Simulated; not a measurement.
# TiO2 (I4_1/amd): the host for defect calculations, part 2 of 2

Aim: the runs on the perfect crystal TiO2 (I4_1/amd) that a defect calculation needs first.

Plane-wave PAW DFT, r2SCAN; relaxation of the host's cell and atoms; PAW set soft_1 (the session's first sound run).

So far. Step 3 (Dielectric tensors of the host): The principal values of the electronic dielectric tensor are 6.30, 6.86 and 6.86. The principal values of the static dielectric tensor are 30.22, 65.68 and 65.68.

### Step 4. Defect free supercell relaxed in its symmetry

This step: plane-wave PAW DFT, r2SCAN; relaxation of the defect-free supercell in its symmetry; PAW set soft_1.

System of this step: TiO2 (I4_1/amd). The cell holds 96 atoms: 32 Ti and 64 O. Cell: a = 10.684 Å, b = 10.684 Å, c = 9.593 Å, α = 90.0°, β = 90.0°, γ = 90.0°.

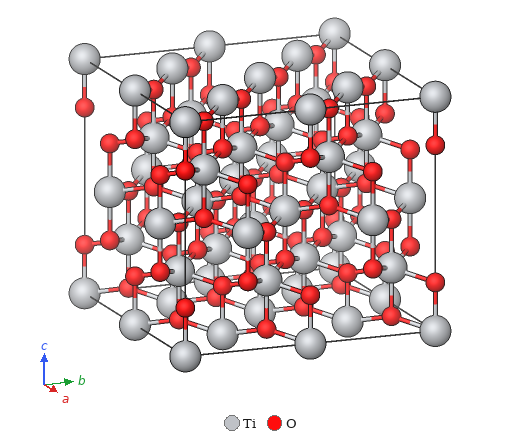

The cell of this step (titanium light grey, oxygen red). Some periodic images of atoms are drawn too.

pristine.symmetric/input.yaml

```yaml
crystal:
  lattice:
    - [7.5544556283, 7.5544556283, 0.0]
    - [-7.5544556283, 7.5544556283, 0.0]
    - [0.0, 0.0, 9.5930938415]
  atoms:
    - { symbol: Ti, position: [0.0, 0.0, 0.0] }
    - { symbol: Ti, position: [0.0, 0.25, 0.5] }
    - { symbol: Ti, position: [0.25, 0.0, 0.5] }
    - { symbol: Ti, position: [0.25, 0.25, 0.0] }
    - { symbol: Ti, position: [0.125, 0.125, 0.25] }
    - { symbol: Ti, position: [0.125, 0.375, 0.75] }
    - { symbol: Ti, position: [0.375, 0.125, 0.75] }
    - { symbol: Ti, position: [0.375, 0.375, 0.25] }
    - { symbol: O, position: [0.125, 0.125, 0.4571603797] }
    - { symbol: O, position: [0.125, 0.375, 0.9571603797] }
    - { symbol: O, position: [0.375, 0.125, 0.9571603797] }
    - { symbol: O, position: [0.375, 0.375, 0.4571603797] }
    - { symbol: O, position: [0.0, 0.0, 0.2071603797] }
    - { symbol: O, position: [0.0, 0.25, 0.7071603797] }
    - { symbol: O, position: [0.25, 0.0, 0.7071603797] }
    - { symbol: O, position: [0.25, 0.25, 0.2071603797] }
    - { symbol: O, position: [0.125, 0.125, 0.0428396203] }
    - { symbol: O, position: [0.125, 0.375, 0.5428396203] }
    - { symbol: O, position: [0.375, 0.125, 0.5428396203] }
    - { symbol: O, position: [0.375, 0.375, 0.0428396203] }
    - { symbol: O, position: [0.0, 0.0, 0.7928396203] }
    - { symbol: O, position: [0.0, 0.25, 0.2928396203] }
    - { symbol: O, position: [0.25, 0.0, 0.2928396203] }
    - { symbol: O, position: [0.25, 0.25, 0.7928396203] }
    - { symbol: Ti, position: [0.0, 0.5, 0.0] }
    - { symbol: Ti, position: [0.0, 0.75, 0.5] }
    - { symbol: Ti, position: [0.25, 0.5, 0.5] }
    - { symbol: Ti, position: [0.25, 0.75, 0.0] }
    - { symbol: Ti, position: [0.125, 0.625, 0.25] }
    - { symbol: Ti, position: [0.125, 0.875, 0.75] }
[... 60 atom lines left out ...]
    - { symbol: O, position: [0.875, 0.625, 0.5428396203] }
    - { symbol: O, position: [0.875, 0.875, 0.0428396203] }
    - { symbol: O, position: [0.5, 0.5, 0.7928396203] }
    - { symbol: O, position: [0.5, 0.75, 0.2928396203] }
    - { symbol: O, position: [0.75, 0.5, 0.2928396203] }
    - { symbol: O, position: [0.75, 0.75, 0.7928396203] }
basis:
  ecutwfc: 500
  xc_grid: 2
hamiltonian:
  xc: r2scan
  pseudopotentials: { kind: paw, paw: { folder: soft_1 } }
kpoints:
  mp_grid: { grid: [1, 1, 1] }
scf:
  occupations: { method: fermi_dirac, width: 0.01 }
  max_iter: 100
  lower_state_search: "off"
output:
  forces: true
relax:
  f_tol: 0.015
  max_steps: 60
  escape_saddle: false
checkpoint:
  write: "../pristine.symmetric.run"
  compress: false
  write_wavefunctions: false
  write_every: 100000
```

On the command line:

```sh
dft run input.yaml --threads 32 --pin off --max-ram 131891MiB --backend cuda --events-out ev --progress --plain --runs-dir out
```

Numbers of over 12 decimals in the logs are rounded to 6 here.

The log of the run:

```text
[...]
device memory: the entry about to start is reckoned to put 4.5 GiB on a device that reports 182.5 GiB free
GPU FFT provider: cuFFT
GPU libraries: cuBLAS 13.8.1, cuFFT 12.4.0, cuSOLVER 12.3.2
GPU matrix products: emulated (plane waves: as basis.precision tells), large ones in fixed point in workspaces of 1.00 GiB
Crystal: 96 atoms, lattice volume = 1094.952 Å³
Basis set: ecut = 500 eV, 27819 PW (Γ), exchange–correlation on 160×160×144 points (8 copies of the dense FFT grid, shifted against one another)
Bands: 480, of which v1, the nominal top of the filled ones, is band 384 counted from 1 (383 counted from 0)
Symmetry: 256 space group operations
[...]
k-points: 1
[...]
GPU buffer pool allocated for 460800 grid points (all kernels)
GPU transforms: local potential and band sums: pruned to the plane-wave sphere, on 80×80×72
[...]
SCF iter   1: F=-116651.585818 eV  HF=-116684.616157 eV  |Δ(HF+E_count)|=         —  Δρ=7.84e-2  dr2=7.13e1  dr2_τ=1.16e1  Hψ=1571
[...]
SCF iter   8: F=-116682.169737 eV  HF=-116682.169737 eV  |Δ(HF+E_count)|=   1.11e-5  Δρ=8.91e-6  dr2=7.99e-7  dr2_τ=3.32e-8  Hψ=1241
SCF 1 converged in 8 iterations: F = -116682.169737 eV  dr2 = 7.99e-7
[...]
relax step   1: F+E_penalty+E_count = -116682.16973722 eV  Δ(F+E_penalty+E_count) = +0.000e0 eV  max|allowed force component| = 3.571e-3 eV/Å  Δτ_max = 0.0000 Å  (8 SCF iters, dr2 threshold 5.63e-6 eV, accepted)
[...]
SCF iter   4: F=-116682.169737 eV  HF=-116682.169737 eV  |Δ(HF+E_count)|=   9.85e-8  Δρ=5.23e-7  dr2=2.75e-9  dr2_τ=4.15e-10  Hψ=1089
SCF 2 converged in 4 iterations: F = -116682.169737 eV  dr2 = 2.75e-9
relax step   2: F+E_penalty+E_count = -116682.16973743 eV  Δ(F+E_penalty+E_count) = -2.017e-7 eV  max|allowed force component| = 3.561e-3 eV/Å  Δτ_max = 0.0000 Å  (4 SCF iters, accepted)
[...]
SCF iter   2: F=-116682.169737 eV  HF=-116682.169737 eV  |Δ(HF+E_count)|=  9.46e-10  Δρ=3.05e-7  dr2=1.32e-9  dr2_τ=3.88e-11  Hψ=740
SCF 3 converged in 2 iterations: F = -116682.169737 eV  dr2 = 1.32e-9
SCF converged after 2 iterations
Free energy (F): -116682.169737 eV
[...]
Internal energy: -116682.169737 eV  (E = F + TS)
E sigma→0 (E₀):  -116682.169737 eV
Fermi energy:    8.080383 eV
[...]
--- Relaxed structure (2 steps of the walk, 2 accepted, 0 SCFs on fresh bases) ---
  F+E_penalty+E_count = -116682.16973743 eV   max|allowed force component| = 3.561e-3 eV/Å
  atoms:
    - { symbol: Ti, position: [0.0, 0.0, 0.0] }
    - { symbol: Ti, position: [0.0, 0.250000, 0.500000] }
    - { symbol: Ti, position: [0.250000, 0.0, 0.500000] }
    - { symbol: Ti, position: [0.250000, 0.250000, 0.0] }
    - { symbol: Ti, position: [0.125000, 0.125000, 0.250000] }
    - { symbol: Ti, position: [0.125, 0.375000, 0.75] }
  [... 90 more lines of this table ...]
```

The job ended after 2.9 s (1 × NVIDIA GB200 with 32 threads of Arm Neoverse V2, shared host; peak memory 1.4 GiB).

No atom moved by 0.005 Å in the relaxation.

### Step 5. Defect free supercell relaxed from displaced atoms

This step: plane-wave PAW DFT, r2SCAN; relaxation of the defect-free supercell from random displacements, a test of the host's stability; PAW set soft_1.

pristine.rattled/input.yaml, as its differences from pristine.symmetric/input.yaml of step 4:

```diff
@@ -59,6 +59,6 @@
   f_tol: 0.015
-  max_steps: 60
-  escape_saddle: false
+  max_steps: 120
+  random_displacement: { amplitude: 0.06, seed: 8205 }
 checkpoint:
-  write: "../pristine.symmetric.run"
+  write: "../pristine.rattled.run"
   compress: false
```

The log of the run:

```text
[...]
Crystal: 96 atoms, lattice volume = 1094.952 Å³
Basis set: ecut = 500 eV, 27819 PW (Γ), exchange–correlation on 160×160×144 points (8 copies of the dense FFT grid, shifted against one another)
Bands: 480, of which v1, the nominal top of the filled ones, is band 384 counted from 1 (383 counted from 0)
Symmetry: 1 space group operations
k-points: 1
[...]
SCF iter   1: F=-116649.281274 eV  HF=-116682.259547 eV  |Δ(HF+E_count)|=         —  Δρ=7.83e-2  dr2=7.13e1  dr2_τ=1.16e1  Hψ=1571
[...]
SCF iter   4: F=-116679.508521 eV  HF=-116679.680378 eV  |Δ(HF+E_count)|=   7.89e-2  Δρ=6.51e-3  dr2=4.85e-1  dr2_τ=3.36e-2  Hψ=652
[...]
SCF iter  10: F=-116679.714322 eV  HF=-116679.714322 eV  |Δ(HF+E_count)|=   2.75e-6  Δρ=2.28e-5  dr2=4.54e-6  dr2_τ=4.64e-7  Hψ=1406
SCF 1 converged in 10 iterations: F = -116679.714322 eV  dr2 = 4.54e-6
[...]
relax step   1: F+E_penalty+E_count = -116679.71432200 eV  Δ(F+E_penalty+E_count) = +0.000e0 eV  max|allowed force component| = 2.269e0 eV/Å  Δτ_max = 0.0000 Å  (10 SCF iters, dr2 threshold 5.63e-6 eV, accepted)
[...]
relax step   2: F+E_penalty+E_count = -116681.61012017 eV  Δ(F+E_penalty+E_count) = -1.896e0 eV  max|allowed force component| = 7.209e-1 eV/Å  Δτ_max = 0.0717 Å  (7 SCF iters, dr2 threshold 1.00e-4 eV, accepted)
relax step   3: F+E_penalty+E_count = -116682.16772482 eV  Δ(F+E_penalty+E_count) = -5.576e-1 eV  max|allowed force component| = 4.891e-2 eV/Å  Δτ_max = 0.0758 Å  (7 SCF iters, dr2 threshold 3.25e-5 eV, accepted)
[...]
SCF iter   1: F=-116682.163731 eV  HF=-116682.150710 eV  |Δ(HF+E_count)|=         —  Δρ=6.61e-4  dr2=2.68e-3  dr2_τ=6.23e-2  Hψ=905
[...]
SCF iter   2: F=-116682.164752 eV  HF=-116682.165001 eV  |Δ(HF+E_count)|=   1.43e-2  Δρ=3.72e-4  dr2=9.72e-4  dr2_τ=7.96e-5  Hψ=908
[...]
SCF iter   8: F=-116682.169914 eV  HF=-116682.169914 eV  |Δ(HF+E_count)|=   4.41e-8  Δρ=1.96e-6  dr2=4.35e-8  dr2_τ=3.34e-9  Hψ=1089
SCF 4 converged in 8 iterations: F = -116682.169914 eV  dr2 = 4.35e-8
[...]
relax step   4: F+E_penalty+E_count = -116682.16991389 eV  Δ(F+E_penalty+E_count) = -2.189e-3 eV  max|allowed force component| = 2.158e-3 eV/Å  Δτ_max = 0.0116 Å  (8 SCF iters, accepted)
[...]
SCF iter   1: F=-116682.169914 eV  HF=-116682.169914 eV  |Δ(HF+E_count)|=         —  Δρ=1.97e-6  dr2=4.39e-8  dr2_τ=3.37e-9  Hψ=1749
[...]
SCF iter   2: F=-116682.169914 eV  HF=-116682.169914 eV  |Δ(HF+E_count)|=  4.07e-10  Δρ=9.30e-7  dr2=1.25e-8  dr2_τ=1.05e-9  Hψ=1134
SCF 5 converged in 2 iterations: F = -116682.169914 eV  dr2 = 1.25e-8
SCF converged after 2 iterations
Free energy (F): -116682.169914 eV
[...]
Internal energy: -116682.169914 eV  (E = F + TS)
E sigma→0 (E₀):  -116682.169914 eV
Fermi energy:    8.080166 eV
[...]
--- Forces (eV/Å), atoms counted from 1 ---
  atom   1  Ti     0.00024593    -0.00027545     0.00097294
  atom   2  Ti    -0.00075543     0.00152568     0.00140166
  atom   3  Ti     0.00098413     0.00038621    -0.00029916
  atom   4  Ti    -0.00003935    -0.00069536     0.00058164
  atom   5  Ti    -0.00004768    -0.00068559    -0.00028740
  atom   6  Ti    -0.00053759     0.00003510     0.00087769
  [... 90 more lines of this table ...]
  max |Σ_I F_I| component: 5.89e-2 eV/Å
--- Relaxed structure (4 steps of the walk, 4 accepted, 0 SCFs on fresh bases) ---
  F+E_penalty+E_count = -116682.16991389 eV   max|allowed force component| = 2.158e-3 eV/Å
  atoms:
    - { symbol: Ti, position: [-0.000660, -0.000720, 0.000323] }
    - { symbol: Ti, position: [-0.000732, 0.249229, 0.500326] }
    - { symbol: Ti, position: [0.249269, -0.000746, 0.500354] }
    - { symbol: Ti, position: [0.249330, 0.249307, 0.000354] }
    - { symbol: Ti, position: [0.124357, 0.124302, 0.250322] }
    - { symbol: Ti, position: [0.124303, 0.374250, 0.750337] }
  [... 90 more lines of this table ...]
```

Wall time 3.6 s (1 × NVIDIA GB200 with 32 threads); peak memory 1.4 GiB; 13 s of CPU time.

The steps of the relaxation:

| step | energy less that of the first step (eV) | largest force component (eV/Å) |
| --- | --- | --- |
| 1 | 0.0000 | 2.2694 |
| 2 | -1.8958 | 0.7209 |
| 3 | -2.4534 | 0.0489 |
| 4 | -2.4556 | 0.0022 |

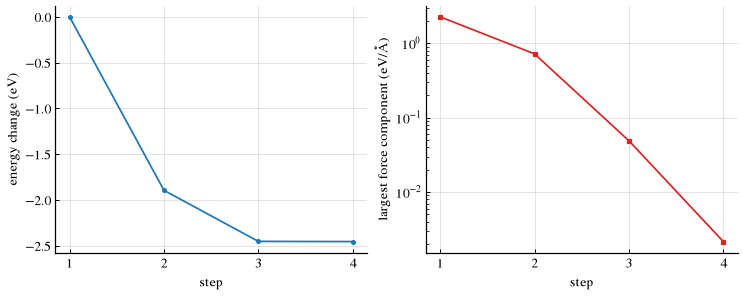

Energy and largest force along the relaxation.

The relaxation ends 26 meV an atom lower than the displaced start, with a largest force component of 0.0022 eV/Å.

### Step 6. Host on a dense mesh

This step: plane-wave PAW DFT, r2SCAN; single point of the defect-free host, a test of the k-point sampling; PAW set soft_1.

System of this step: TiO2 (I4_1/amd). The structure is tetragonal, space group I4_1/amd (No. 141). Conventional cell: a = 3.777 Å, b = 3.777 Å, c = 9.593 Å, α = 90.00°, β = 90.00°, γ = 90.00°. Ti has 6 O at 1.93 to 1.99 Å nearest. Nearest to O lie 3 Ti at 1.93 to 1.99 Å. Farther neighbours and most contacts between anions are not listed.

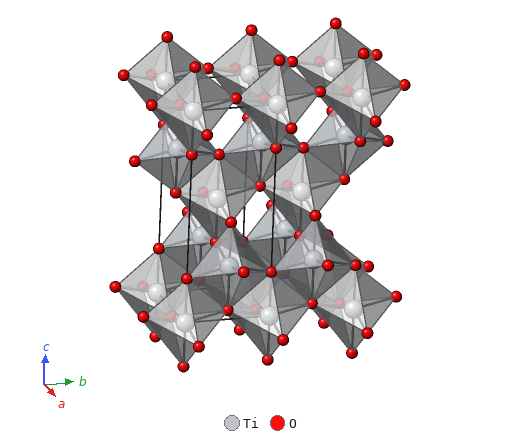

The cell of this step (titanium light grey, oxygen red). 1×2×1 conventional cells are drawn. Some periodic images of atoms are drawn too.

dense/input.yaml

```yaml
crystal:
  lattice:
    - [-1.8886139071, 1.8886139071, 4.7965469208]
    - [1.8886139071, -1.8886139071, 4.7965469208]
    - [1.8886139071, 1.8886139071, -4.7965469208]
  atoms:
    - { symbol: Ti, position: [0.0, 0.0, 0.0] }
    - { symbol: Ti, position: [0.75, 0.25, 0.5] }
    - { symbol: O, position: [0.9571603797, 0.4571603797, 0.5] }
    - { symbol: O, position: [0.2071603797, 0.2071603797, 0.0] }
    - { symbol: O, position: [0.5428396203, 0.0428396203, 0.5] }
    - { symbol: O, position: [0.7928396203, 0.7928396203, 0.0] }
basis:
  ecutwfc: 500
  xc_grid: 2
hamiltonian:
  xc: r2scan
  pseudopotentials: { kind: paw, paw: { folder: soft_1 } }
kpoints:
  mp_grid: { grid: [10, 10, 10] }
scf:
  occupations: { method: fermi_dirac, width: 0.01 }
  max_iter: 100
  lower_state_search: "off"
checkpoint:
  write: "../dense.run"
  compress: false
  write_wavefunctions: false
  write_every: 100000
```

The log of the run:

```text
[...]
GPU FFT provider: cuFFT
GPU libraries: cuBLAS 13.8.1, cuFFT 12.4.0, cuSOLVER 12.3.2
[...]
Crystal: 6 atoms, lattice volume = 68.434 Å³
Basis set: ecut = 500 eV, 1693 PW (Γ), FFT grids on a1+a3, a2+a3, a3, exchange–correlation on 60×60×90 points (8 copies of the dense FFT grid, shifted against one another)
Bands: 30, of which v1, the nominal top of the filled ones, is band 24 counted from 1 (23 counted from 0)
Symmetry: 16 space group operations
[...]
k-points: 102 of 1000
[...]
GPU buffer pool allocated for 40500 grid points (all kernels)
GPU transforms: local potential: pruned to the plane-wave sphere, on 27×27×45; band sums: pruned to the plane-wave sphere, on 30×30×45
[...]
SCF iter   1: F=-7290.806276 eV  HF=-7292.803289 eV  |Δ(HF+E_count)|=         —  Δρ=7.77e-2  dr2=4.37e0  dr2_τ=7.13e-1  Hψ=11670
[...]
SCF iter   8: F=-7292.659339 eV  HF=-7292.659339 eV  |Δ(HF+E_count)|=   2.54e-7  Δρ=6.29e-6  dr2=1.33e-8  dr2_τ=2.66e-9  Hψ=9158
SCF 1 converged in 8 iterations: F = -7292.659339 eV  dr2 = 1.33e-8
[...]
SCF converged after 8 iterations
Free energy (F): -7292.659339 eV
[...]
Internal energy: -7292.659339 eV  (E = F + TS)
E sigma→0 (E₀):  -7292.659339 eV
Fermi energy:    8.101250 eV
[...]
```

Wall time 1.6 s (1 × NVIDIA GB200 with 32 threads); peak memory 1.1 GiB.

### Step 7. Defect free supercell at the zone centre

System of this step: TiO2 (I4_1/amd). The cell holds 96 atoms: 32 Ti and 64 O. Its edges and angles: a = 10.684 Å, b = 10.684 Å, c = 9.593 Å, α = 90.0°, β = 90.0°, γ = 90.0°.

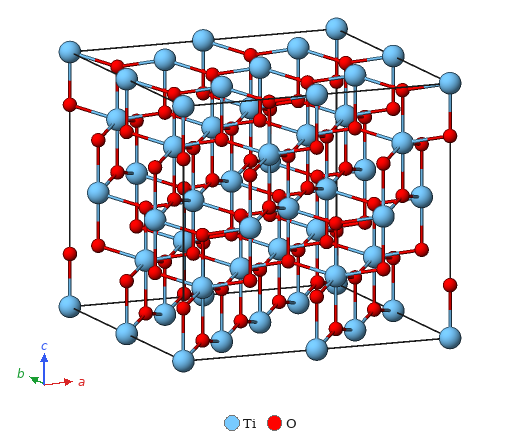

The cell of this step (titanium blue, oxygen red). Some periodic images of atoms are drawn too.

pristine.sampling_gamma/input.yaml, as its differences from pristine.rattled/input.yaml of step 5:

```diff
@@ -55,10 +55,4 @@
   lower_state_search: "off"
-output:
-  forces: true
-relax:
-  f_tol: 0.015
-  max_steps: 120
-  random_displacement: { amplitude: 0.06, seed: 8205 }
 checkpoint:
-  write: "../pristine.rattled.run"
+  write: "../pristine.sampling_gamma.run"
   compress: false
```

The log of the run:

```text
[...]
GPU FFT provider: cuFFT
GPU libraries: cuBLAS 13.8.1, cuFFT 12.4.0, cuSOLVER 12.3.2
[...]
Crystal: 96 atoms, lattice volume = 1094.952 Å³
Basis set: ecut = 500 eV, 27819 PW (Γ), exchange–correlation on 160×160×144 points (8 copies of the dense FFT grid, shifted against one another)
Bands: 480, of which v1, the nominal top of the filled ones, is band 384 counted from 1 (383 counted from 0)
Symmetry: 256 space group operations
[...]
k-points: 1
[...]
GPU buffer pool allocated for 460800 grid points (all kernels)
[...]
SCF iter   1: F=-116651.585879 eV  HF=-116684.616162 eV  |Δ(HF+E_count)|=         —  Δρ=7.84e-2  dr2=7.13e1  dr2_τ=1.16e1  Hψ=1571
[...]
SCF iter   9: F=-116682.169737 eV  HF=-116682.169737 eV  |Δ(HF+E_count)|=   5.72e-7  Δρ=1.59e-6  dr2=2.98e-8  dr2_τ=1.19e-9  Hψ=978
SCF 1 converged in 9 iterations: F = -116682.169737 eV  dr2 = 2.98e-8
[...]
SCF converged after 9 iterations
Free energy (F): -116682.169737 eV
[...]
Internal energy: -116682.169737 eV  (E = F + TS)
E sigma→0 (E₀):  -116682.169737 eV
Fermi energy:    8.080391 eV
[...]
```

Run time: 1.7 s. Hardware: 1 × NVIDIA GB200 with 32 threads; peak memory 1.4 GiB; 3.5 s of CPU time.

### Step 8. Summary of results

| Property | Result |
| --- | --- |
| primitive cell vectors, lengths | 5.490, 5.490, 5.490 Å |
| electronic dielectric constant | principal values (6.30, 6.86, 6.86) |
| static dielectric constant | principal values (30.22, 65.68, 65.68) |
| gap on the k-mesh of the response run (PBEsol) | 2.11 eV |
| supercell relaxed in its symmetry less the displaced and relaxed one | 0.000 eV |
| energy an atom at the zone centre alone less that on the dense mesh | 0.004 eV |

What this shows: Step 5: The energy fell by 2.456 eV from the randomly displaced start; the atoms end within 0.005 Å of the sites as typed, once the mean shift is taken out. The displaced cell ends within 0.01 eV of the symmetric one relaxed in its symmetry, so no lower structure shows in this supercell. The k-mesh can miss the band edges, so this gap is an upper bound at this level. All at zero temperature.

Calculation against experiment:

```
                         quantity  measured           r2SCAN           PBEsol
           lattice constant a (Å)     3.782   3.777 (-0.1 %)                -
           lattice constant c (Å)     9.502   9.593 (+1.0 %)                -
band gap (gap on the k-mesh) (eV)     3.261  2.55 (-0.71 eV)  2.11 (-1.15 eV)
```

Measured values from pmc:7952686 (2021) and pmc:11477903 (2024).

Verdict: The lattice constant a is off by -0.1 %: good agreement. The lattice constant c is off by +1.0 %: fair agreement. For the band gap, of the levels listed nearest comes r2SCAN (-0.71 eV) and farthest PBEsol (-1.15 eV). Local and semilocal functionals usually give gaps below the measured ones. The computed gap is read on a k-mesh, which can miss the band edges. An optical gap can lie under the band gap by the exciton's binding. Zero-point and thermal motion shift the measured gap. The grades are ours: good and fair within 0.7 and 1.5 % for the lattice constant a and 0.8 and 2 % for the lattice constant c. Zero-point motion and thermal expansion are not in the computed lattice constants.

[Logs are printed without paths, hosts, clocks, repeated set-up lines and the standing remarks that a program may print on its own settings, such as how far it seeks lower states.]

[Hosts, paths, dates, database ids (printed as entryN), source tags and the programs' standing remarks are cut or masked in the printed files.]

[Runs of the host that timed out are not shown.]

[For some hosts the program warned that the k-mesh of the response run may be too coarse for force constants and the static dielectric constant; such warnings are not always shown.]
